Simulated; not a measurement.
**Charge state −1 of Cd_Al in Al2O3 (R-3c)**

One charge state (−1) of a substitutional impurity in Al2O3 (R-3c), run in a cell of 80 host atoms with 1 Al taken out and 1 Cd put in.

Main program and level: unnamed code; plane-wave PAW DFT, PBEsol; relaxation and single points of a defect supercell at fixed charge in a uniform background.

### 1. Set-up

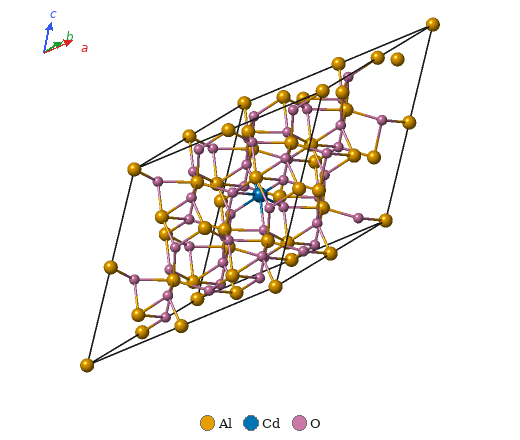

Start, viewed slightly off an axis; aluminium orange, cadmium blue, oxygen pink. Bonds to atoms that aren't drawn are left out. Some periodic images of atoms are drawn too.

The cell holds 80 atoms: 31 Al, 1 Cd and 48 O. Its edges and angles: a = 10.278 Å, b = 10.278 Å, c = 10.278 Å, α = 55.3°, β = 55.3°, γ = 55.3°. It derives from Al2O3 (space group R-3c). Nearest the centre at fractional (0.426, 0.426, 0.426): Cd2 at 0.00 Å, O49 at 1.86 Å, O20 at 1.86 Å, O26 at 1.86 Å, O47 at 1.97 Å, O25 at 1.97 Å, O18 at 1.97 Å, Al1 at 2.66 Å. The cell carries charge −1.

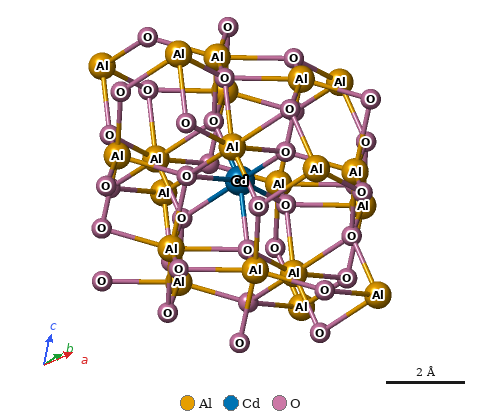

The atoms within 5 Å of the centre.

Screening for the image-charge correction: ε∞ = (3.29, 3.29, 3.26), ε0 = (9.66, 9.66, 11.75), from a response run on this crystal (DFPT, PBEsol) at that run's own cell.

The cell's shortest repeat is 9.5 Å.

### 2. Relaxation, PBEsol

Each atom starts 0.05 Å or so off its site in a random direction: a symmetric start keeps its symmetry, and would miss off-centre moves and Jahn–Teller distortions. Forces are taken at one point at (¼, ¼, ¼). The cell holds 1 electron more than the neutral one, with a uniform background that keeps it neutral on the whole.

The input, qm1.relax/input.yaml:

```yaml
crystal:
  lattice:
    - [4.77330533, 2.75586912, 8.67524507]
    - [-4.77330533, 2.75586912, 8.67524507]
    - [0.0, -5.51173823, 8.67524507]
  atoms:
    - { symbol: Al, position: [0.3239766, 0.3239766, 0.3239766] }
    - { symbol: Cd, position: [0.4260234, 0.4260234, 0.4260234] }
    - { symbol: Al, position: [0.0739766, 0.0739766, 0.0739766] }
    - { symbol: Al, position: [0.1760234, 0.1760234, 0.1760234] }
    - { symbol: O, position: [0.22208415, 0.02791585, 0.375] }
    - { symbol: O, position: [0.47208415, 0.125, 0.27791585] }
    - { symbol: O, position: [0.02791585, 0.375, 0.22208415] }
    - { symbol: O, position: [0.375, 0.22208415, 0.02791585] }
    - { symbol: O, position: [0.125, 0.27791585, 0.47208415] }
    - { symbol: O, position: [0.27791585, 0.47208415, 0.125] }
    - { symbol: Al, position: [0.3239766, 0.3239766, 0.8239766] }
    - { symbol: Al, position: [0.4260234, 0.4260234, 0.9260234] }
    - { symbol: Al, position: [0.0739766, 0.0739766, 0.5739766] }
    - { symbol: Al, position: [0.1760234, 0.1760234, 0.6760234] }
    - { symbol: O, position: [0.22208415, 0.02791585, 0.875] }
    - { symbol: O, position: [0.47208415, 0.125, 0.77791585] }
    - { symbol: O, position: [0.02791585, 0.375, 0.72208415] }
    - { symbol: O, position: [0.375, 0.22208415, 0.52791585] }
    - { symbol: O, position: [0.125, 0.27791585, 0.97208415] }
    - { symbol: O, position: [0.27791585, 0.47208415, 0.625] }
    - { symbol: Al, position: [0.3239766, 0.8239766, 0.3239766] }
    - { symbol: Al, position: [0.4260234, 0.9260234, 0.4260234] }
    - { symbol: Al, position: [0.0739766, 0.5739766, 0.0739766] }
    - { symbol: Al, position: [0.1760234, 0.6760234, 0.1760234] }
    - { symbol: O, position: [0.22208415, 0.52791585, 0.375] }
    - { symbol: O, position: [0.47208415, 0.625, 0.27791585] }
    - { symbol: O, position: [0.02791585, 0.875, 0.22208415] }
    - { symbol: O, position: [0.375, 0.72208415, 0.02791585] }
    - { symbol: O, position: [0.125, 0.77791585, 0.47208415] }
    - { symbol: O, position: [0.27791585, 0.97208415, 0.125] }
    - { symbol: Al, position: [0.3239766, 0.8239766, 0.8239766] }
    - { symbol: Al, position: [0.4260234, 0.9260234, 0.9260234] }
    - { symbol: Al, position: [0.0739766, 0.5739766, 0.5739766] }
    - { symbol: Al, position: [0.1760234, 0.6760234, 0.6760234] }
    - { symbol: O, position: [0.22208415, 0.52791585, 0.875] }
    - { symbol: O, position: [0.47208415, 0.625, 0.77791585] }
    - { symbol: O, position: [0.02791585, 0.875, 0.72208415] }
    - { symbol: O, position: [0.375, 0.72208415, 0.52791585] }
    - { symbol: O, position: [0.125, 0.77791585, 0.97208415] }
    - { symbol: O, position: [0.27791585, 0.97208415, 0.625] }
    - { symbol: Al, position: [0.8239766, 0.3239766, 0.3239766] }
    - { symbol: Al, position: [0.9260234, 0.4260234, 0.4260234] }
    - { symbol: Al, position: [0.5739766, 0.0739766, 0.0739766] }
    - { symbol: Al, position: [0.6760234, 0.1760234, 0.1760234] }
    - { symbol: O, position: [0.72208415, 0.02791585, 0.375] }
    - { symbol: O, position: [0.97208415, 0.125, 0.27791585] }
    - { symbol: O, position: [0.52791585, 0.375, 0.22208415] }
    - { symbol: O, position: [0.875, 0.22208415, 0.02791585] }
    - { symbol: O, position: [0.625, 0.27791585, 0.47208415] }
    - { symbol: O, position: [0.77791585, 0.47208415, 0.125] }
    - { symbol: Al, position: [0.8239766, 0.3239766, 0.8239766] }
    - { symbol: Al, position: [0.9260234, 0.4260234, 0.9260234] }
    - { symbol: Al, position: [0.5739766, 0.0739766, 0.5739766] }
    - { symbol: Al, position: [0.6760234, 0.1760234, 0.6760234] }
    - { symbol: O, position: [0.72208415, 0.02791585, 0.875] }
    - { symbol: O, position: [0.97208415, 0.125, 0.77791585] }
    - { symbol: O, position: [0.52791585, 0.375, 0.72208415] }
    - { symbol: O, position: [0.875, 0.22208415, 0.52791585] }
    - { symbol: O, position: [0.625, 0.27791585, 0.97208415] }
    - { symbol: O, position: [0.77791585, 0.47208415, 0.625] }
    - { symbol: Al, position: [0.8239766, 0.8239766, 0.3239766] }
    - { symbol: Al, position: [0.9260234, 0.9260234, 0.4260234] }
    - { symbol: Al, position: [0.5739766, 0.5739766, 0.0739766] }
    - { symbol: Al, position: [0.6760234, 0.6760234, 0.1760234] }
    - { symbol: O, position: [0.72208415, 0.52791585, 0.375] }
    - { symbol: O, position: [0.97208415, 0.625, 0.27791585] }
    - { symbol: O, position: [0.52791585, 0.875, 0.22208415] }
    - { symbol: O, position: [0.875, 0.72208415, 0.02791585] }
    - { symbol: O, position: [0.625, 0.77791585, 0.47208415] }
    - { symbol: O, position: [0.77791585, 0.97208415, 0.125] }
    - { symbol: Al, position: [0.8239766, 0.8239766, 0.8239766] }
    - { symbol: Al, position: [0.9260234, 0.9260234, 0.9260234] }
    - { symbol: Al, position: [0.5739766, 0.5739766, 0.5739766] }
    - { symbol: Al, position: [0.6760234, 0.6760234, 0.6760234] }
    - { symbol: O, position: [0.72208415, 0.52791585, 0.875] }
    - { symbol: O, position: [0.97208415, 0.625, 0.77791585] }
    - { symbol: O, position: [0.52791585, 0.875, 0.72208415] }
    - { symbol: O, position: [0.875, 0.72208415, 0.52791585] }
    - { symbol: O, position: [0.625, 0.77791585, 0.97208415] }
    - { symbol: O, position: [0.77791585, 0.97208415, 0.625] }
  host:
    repeats: [2, 2, 2]
    atoms:
      - { symbol: Al, position: [0.6479532, 0.6479532, 0.6479532] }
      - { symbol: Al, position: [0.8520468, 0.8520468, 0.8520468] }
      # ... 8 more atoms of the perfect host
total_charge: -1
basis:
  ecutwfc: 420
  xc_grid: 2
hamiltonian:
  xc: pbesol
  pseudopotentials: { kind: paw, paw: { folder: soft_1 }, xc_functional: pbe }
kpoints:
  mp_grid: { grid: [1, 1, 1], shift: [0.25, 0.25, 0.25] }
scf:
  occupations: { method: fixed }
  max_iter: 100
output:
  forces: true
  charged_corrections:
    epsilon: [3.29, 3.29, 3.26]
    static_epsilon: [9.66, 9.66, 11.75]
    defect_position: [0.426023, 0.426023, 0.426023]
relax:
  f_tol: 0.02
  max_steps: 80
  random_displacement: { amplitude: 0.05, seed: 3971 }
checkpoint:
  write: "../qm1.relax.run"
  compress: false
  write_wavefunctions: true
  write_every: 100000
```

Run with:

```sh
$ dft run input.yaml --threads 4 --pin off --max-ram 7536MiB --backend cpu --events-out ev --progress --plain --runs-dir out
```

Numbers of over 12 decimals in the logs are rounded to 6 here.

The log of the run:

```text
[... repeated set-up lines and file paths are left out, and long positions are rounded to six places ...]
Engine: dft, aarch64-unknown-linux-gnu
Pseudopotentials: kind: paw
Pseudopotential: Al, paw, valence charge 3, recommended cutoff 420 eV (normal), soft_1/Al.paw
Pseudopotential: Cd, paw, valence charge 20, recommended cutoff 420 eV (normal), soft_1/Cd.paw
Pseudopotential: O, paw, valence charge 6, recommended cutoff 420 eV (normal), soft_1/O.paw
Functional definition: PBEsol
  exchange = pbesol_x
  correlation = pbesol_c
Crystal: 80 atoms, lattice volume = 684.717 Å³
Basis set: ecut = 420 eV, 13355 PW (Γ), exchange–correlation on 144×144×144 points (8 copies of the dense FFT grid, shifted against one another)
Bands: 281, of which v1, the nominal top of the filled ones, is band 201 counted from 1 (200 counted from 0)
Symmetry: 1 space group operations
k-points: 1
Non-local potential: Al, projectors of the file, l = 0: 2, l = 1: 2, l = 2: 1
Non-local potential: Cd, projectors of the file, l = 0: 3, l = 1: 2, l = 2: 2, l = 3: 1
Non-local potential: O, projectors of the file, l = 0: 2, l = 1: 2, l = 2: 1
PAW form: soft (Blöchl's): semilocal exchange-correlation on the pseudo side does not see the compensation charge
PAW frozen core: Al, regenerated for the run's functional, and the local potential with it (the file was generated under x = pbe(κ = 0.804, μ = 0.219515), c = pbe(β = 0.066725))
PAW frozen core: Cd, regenerated for the run's functional, and the local potential with it (the file was generated under x = pbe(κ = 0.804, μ = 0.219515), c = pbe(β = 0.066725))
PAW frozen core: O, regenerated for the run's functional, and the local potential with it (the file was generated under x = pbe(κ = 0.804, μ = 0.219515), c = pbe(β = 0.066725))
PAW one-centre angular grid: Al, 110 points (default); XC on 64 Gauss nodes
PAW one-centre angular grid: Cd, 590 points (default); XC on 64 Gauss nodes
PAW one-centre angular grid: O, 110 points (default); XC on 64 Gauss nodes
Initial density: superposition of atomic densities (chi_scale 0.1, normalization cell, long waves kept (reshape's long-wave potential 0.66 eV rms))
Initial wavefunctions: pseudopotential atomic-orbital guess
Functional: x = pbesol(κ = 0.804, μ = 0.123457), c = pbesol(β = 0.046)
SCF iter   1: F=—  HF=-51500.081662 eV  |F-HF|=—  |Δ(HF+E_count)|=         —  Δρ=1.18e-1  dr2=1.08e2  ethr=3.10e-3  ⟨swp⟩=6.0  Hψ=860  notcnv=0  defer=78
preconditioner: auto → Resta (q_TF=auto, 2.497 Å⁻¹)  ε∞=3.3  [insulator: Δε(μ)=6.411 eV  Ē_g=18.466 eV  n_scr=174 (ndim 8)  ℏωp=28.2 eV  f_vac=0.000  ε∞_Penn≈3.3]
SCF iter   2: F=—  HF=-51469.620702 eV  |F-HF|=—  |Δ(HF+E_count)|=    3.05e1  Δρ=4.19e-2  dr2=1.09e1  ethr=3.10e-3  ⟨swp⟩=3.0  Hψ=646  notcnv=0  defer=78
SCF iter   3: F=—  HF=-51466.719720 eV  |F-HF|=—  |Δ(HF+E_count)|=    2.90e0  Δρ=1.90e-2  dr2=2.01e0  ethr=2.70e-3  ⟨swp⟩=2.0  Hψ=302  notcnv=0  defer=78
SCF iter   4: F=—  HF=-51466.248854 eV  |F-HF|=—  |Δ(HF+E_count)|=   4.71e-1  Δρ=3.83e-3  dr2=6.55e-2  ethr=4.99e-4  ⟨swp⟩=2.0  Hψ=491  notcnv=0  defer=78
SCF iter   5: F=—  HF=-51466.240888 eV  |F-HF|=—  |Δ(HF+E_count)|=   7.97e-3  Δρ=1.32e-3  dr2=9.38e-3  ethr=1.63e-5  ⟨swp⟩=2.0  Hψ=492  notcnv=0  defer=78
SCF iter   6: F=—  HF=-51466.242269 eV  |F-HF|=—  |Δ(HF+E_count)|=   1.38e-3  Δρ=5.36e-4  dr2=1.56e-3  ethr=2.33e-6  ⟨swp⟩=2.0  Hψ=364  notcnv=0  defer=78
SCF iter   7: F=—  HF=-51466.242079 eV  |F-HF|=—  |Δ(HF+E_count)|=   1.90e-4  Δρ=1.34e-4  dr2=1.14e-4  ethr=3.87e-7  ⟨swp⟩=2.0  Hψ=408  notcnv=0  defer=78
SCF iter   8: F=—  HF=-51466.242110 eV  |F-HF|=—  |Δ(HF+E_count)|=   3.04e-5  Δρ=3.99e-5  dr2=1.02e-5  ethr=2.84e-8  ⟨swp⟩=2.0  Hψ=408  notcnv=0  defer=78
SCF iter   9: F=-51466.242110 eV  HF=-51466.242111 eV  |F-HF|=1.18e-6  |Δ(HF+E_count)|=   1.39e-6  Δρ=1.84e-5  dr2=1.71e-6  ethr=2.49e-9  ⟨swp⟩=4.0  Hψ=713  notcnv=0
SCF 1 converged in 9 iterations: F = -51466.242110 eV  dr2 = 1.71e-6
  greatest PAW one-centre occupation: 1.001 electrons in one spin orbital (limit 2), on the Cd atom at site 1 (counted from 0), in its partial waves of l = 1
relax step   1: F+E_penalty+E_count = -51466.24210982 eV  Δ(F+E_penalty+E_count) = +0.000e0 eV  max|allowed force component| = 9.933e0 eV/Å  Δτ_max = 0.0000 Å  (9 SCF iters, dr2 threshold 1.00e-5 eV, accepted)
[... the SCF cycles and remarks between the steps are left out from here to the last step ...]
relax step   2: F+E_penalty+E_count = -51472.23669369 eV  Δ(F+E_penalty+E_count) = -5.995e0 eV  max|allowed force component| = 2.624e0 eV/Å  Δτ_max = 0.1930 Å  (6 SCF iters, dr2 threshold 1.00e-4 eV, accepted)
relax step   3: F+E_penalty+E_count = -51473.78129900 eV  Δ(F+E_penalty+E_count) = -1.545e0 eV  max|allowed force component| = 2.786e-1 eV/Å  Δτ_max = 0.2000 Å  (6 SCF iters, dr2 threshold 1.00e-4 eV, accepted)
relax step   4: F+E_penalty+E_count = -51473.81175303 eV  Δ(F+E_penalty+E_count) = -3.045e-2 eV  max|allowed force component| = 2.559e-1 eV/Å  Δτ_max = 0.0366 Å  (6 SCF iters, dr2 threshold 4.85e-6 eV, accepted)
relax step   5: F+E_penalty+E_count = -51473.82295714 eV  Δ(F+E_penalty+E_count) = -1.120e-2 eV  max|allowed force component| = 7.521e-3 eV/Å  Δτ_max = 0.0138 Å  (5 SCF iters, dr2 threshold 4.09e-6 eV, accepted)
iter 1 solved again at ethr=1.45e-10 eV; its pass at ethr=3.10e-3 eV (dr2=5.84e-7 eV) is discarded
SCF iter   1: F=—  HF=-51473.822947 eV  |F-HF|=—  |Δ(HF+E_count)|=         —  Δρ=9.66e-6  dr2=5.84e-7  ethr=1.45e-10  ⟨swp⟩=1.0  Hψ=638  notcnv=0  defer=76
SCF iter   2: F=—  HF=-51473.822957 eV  |F-HF|=—  |Δ(HF+E_count)|=   1.07e-5  Δρ=5.34e-6  dr2=2.05e-7  ethr=1.45e-10  ⟨swp⟩=2.0  Hψ=405  notcnv=0  defer=76
SCF iter   3: F=-51473.822957 eV  HF=-51473.822957 eV  |F-HF|=3.18e-8  |Δ(HF+E_count)|=   1.21e-8  Δρ=2.90e-6  dr2=4.99e-8  ethr=2.49e-11  ⟨swp⟩=4.0  Hψ=710  notcnv=0
SCF 6 converged in 3 iterations: F = -51473.822957 eV  dr2 = 4.99e-8
relax step   6: F+E_penalty+E_count = -51473.82295725 eV  Δ(F+E_penalty+E_count) = -1.153e-7 eV  max|allowed force component| = 7.560e-3 eV/Å  Δτ_max = 0.0000 Å  (3 SCF iters, accepted)
NSCF: frozen V_eff on 1 k-points
the band table was solved once a step of the walk had ended and its energy, with any forces and stress, was formed, with the checks that follow a solve (1436 applications of the Hamiltonian). They found nothing against the state; [...]
SCF converged after 3 iterations
Free energy (F): -51473.822957 eV
Harris-Foulkes:  -51473.822957 eV  (|F-HF|=3.18e-8)
Internal energy: -51473.822957 eV  (E = F + TS)
E sigma→0 (E₀):  -51473.822957 eV
Fermi energy:    8.588294 eV
--- Per-component energies (eV) ---
  E_band       = 107.695553
  E_kinetic    = 9540.781529
  E_local      = -19966.933873  (includes V_loc(G=0)·N_el)
  E_nonlocal   = 2952.244089
  E_hartree    = 7983.360061
  E_xc         = -4811.232410
  E_vxc        = -5597.737667  (∫ρ·V_xc dr)
  E_paw        = -25759.095284  (= ΣΔE_a)
  E_vpaw       = -2787.420583  (= ΣTr[D̂ρ^β])
  E_aug_tail   = 0.038557  (compensation charges beyond the density's cutoff)
  E_ewald      = -21415.614718
  E_core_change = 2.629092  (= ΣΔE_core)
  E_smearing   = -0.000000  (= −TS)
  E_closure    = 0.000000  (closes the sum)
  E_deformation_potential = -18.782552  (in the stress; not in F)
  Σ components = -51473.822957   (vs F -51473.822957, Δ=0.00e0)
--- Forces (eV/Å), atoms counted from 1 ---
  atom   1  Al    -0.00056720    -0.00109851     0.00442030
  atom   2  Cd     0.00081182     0.00033913     0.00097821
  [... 15 atoms left out ...]
  atom  18  O      0.00327597     0.00335080    -0.00180788
  [... 1 atom left out ...]
  atom  20  O     -0.00219557     0.00217678    -0.00201739
  [... 4 atoms left out ...]
  atom  25  O      0.00132491    -0.00275731    -0.00113116
  atom  26  O      0.00102453     0.00111315    -0.00010644
  [... 20 atoms left out ...]
  atom  47  O     -0.00520950    -0.00131410     0.00002379
  [... 1 atom left out ...]
  atom  49  O      0.00121825     0.00116012    -0.00344548
  [... 3 atoms left out ...]
  atom  53  Al     0.00307088    -0.00239021    -0.00290085
  [... 9 atoms left out ...]
  atom  63  Al    -0.00000333     0.00479904    -0.00314339
  [... 17 atoms left out ...]
  max |Σ_I F_I| component: 2.91e-5 eV/Å
--- Charged-cell corrections in eV (Makov–Payne, q = -1.000 e, ε = [9.660, 9.660, 11.750]) ---
  F (periodic)     = -51473.822957  (uncorrected; the corrections below are reported, never added to it)
  E_corr1          = +0.228800  (monopole, q²α_M/2ε̄L, of the cell on which ε is isotropic)
  F Makov-Payne    = -51473.594158  (F + E_corr1; no measured alignment; for a localised charge, not one spread in a band: unchecked)
  no potential alignment in this run, which stands beside a crystal: run the host's input off dft write-host-input, and read the two finished runs by dft place-levels (neither reads a slab, a wire or a sheet, whose cell leaves a vacuum)
--- Band table (eV) ---
  k-point 0: bands = ["-90.8673", "-52.0479", "-52.0092", "-52.0092", [... 273 left out ...] "20.8424", "20.9215", "20.9575", "20.9626"]
--- Relaxed structure (6 steps of the walk, 6 accepted, 0 SCFs on fresh bases) ---
  F+E_penalty+E_count = -51473.82295725 eV   max|allowed force component| = 7.560e-3 eV/Å
  atoms:
    - { symbol: Al, position: [0.327943, 0.327191, 0.326788] }
    - { symbol: Cd, position: [0.437919, 0.437200, 0.436795] }
    [... 15 atoms left out ...]
    - { symbol: O, position: [0.377298, 0.205261, 0.530000] }
    [... 1 atom left out ...]
    - { symbol: O, position: [0.248429, 0.474397, 0.656666] }
    [... 4 atoms left out ...]
    - { symbol: O, position: [0.205990, 0.530388, 0.376171] }
    - { symbol: O, position: [0.475154, 0.657049, 0.247292] }
    [... 20 atoms left out ...]
    - { symbol: O, position: [0.531154, 0.376556, 0.204832] }
    [... 1 atom left out ...]
    - { symbol: O, position: [0.657774, 0.247714, 0.474036] }
    [... 3 atoms left out ...]
    - { symbol: Al, position: [0.575655, 0.072194, 0.571982] }
    [... 9 atoms left out ...]
    - { symbol: Al, position: [0.573126, 0.574908, 0.071795] }
    [... 17 atoms left out ...]
```

Wall time 85 s (4 threads of Arm Neoverse V1, shared host); peak memory 1.4 GiB; 3.4 min of CPU time.

Step by step:

| step | energy less that of the first step (eV) | largest force component (eV/Å) |
| --- | --- | --- |
| 1 | 0.0000 | 9.9325 |
| 2 | -5.9946 | 2.6242 |
| 3 | -7.5392 | 0.2786 |
| 4 | -7.5696 | 0.2559 |
| 5 | -7.5808 | 0.0075 |
| 6 | -7.5808 | 0.0076 |

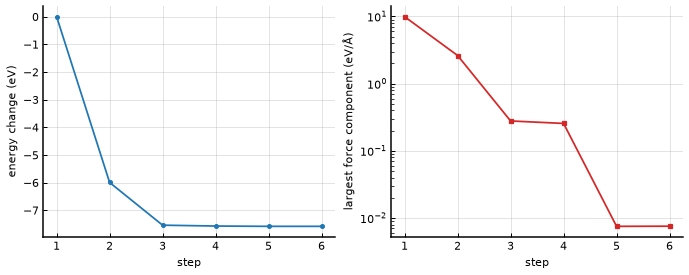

Energy and largest force along the relaxation.

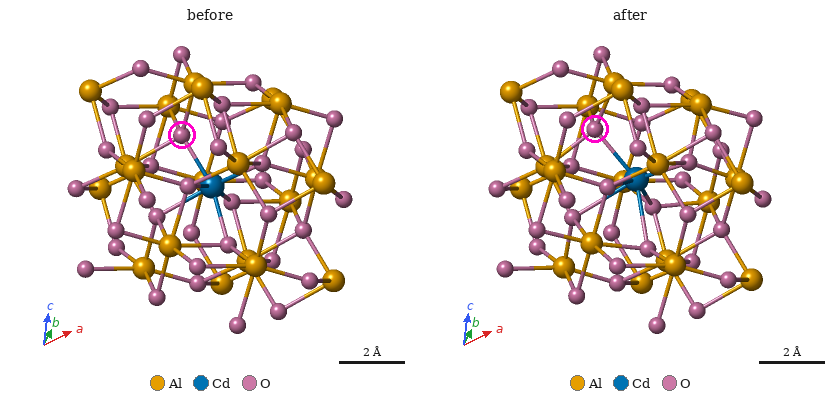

Before and after: the atoms that start within 5 Å of the centre. O20, which moves most, is ringed if it is among them.

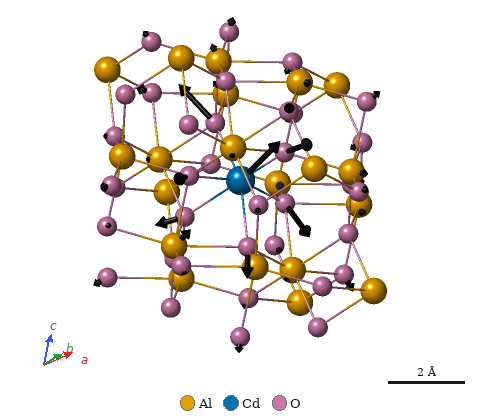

Displacements in the relaxation from the typed sites near the centre, exaggerated, the mean shift taken out; the longest in the cell stands for 0.30 Å.

The atoms that moved most (Å, from the sites as typed, ahead of the random displacement, the mean shift of all atoms taken out):

```
atom      dx      dy      dz  length
 O20  -0.155  -0.254   0.041   0.300
 O26  -0.142   0.261   0.041   0.300
 O49   0.297  -0.008   0.041   0.300
 Cd2   0.000   0.000   0.295   0.295
 O47   0.004   0.104  -0.106   0.149
 O25  -0.092  -0.048  -0.106   0.149
 O18   0.088  -0.056  -0.106   0.149
 Al1   0.000   0.000   0.089   0.089
```

The largest force component ends at 0.0076 eV/Å, within the tolerance of 0.02 eV/Å. The energy fell by 7.58 eV, counted from the randomly displaced start.

Neighbours of Cd2 at the end:

```
atom  distance (Å)
 O26         2.044
 O20         2.044
 O49         2.044
 O25         2.324
 O18         2.324
 O47         2.325
 Al1         2.863
Al33         2.877
Al63         2.877
Al53         2.877
```

(Continued in part 2 of 2.)

[Logs are printed without paths, hosts, clocks, repeated set-up lines and the standing remarks that a program may print on its own settings, such as how far it seeks lower states.]

[Hosts, paths, dates, database ids (printed as entryN), source tags and the programs' standing remarks are cut or masked in the printed files.]

[A defect's name tells the site on which it was built; relaxed atoms can leave that site.]

[For some hosts the program warned that the k-mesh of the response run may be too coarse for force constants and the static dielectric constant; such warnings are not shown here.]
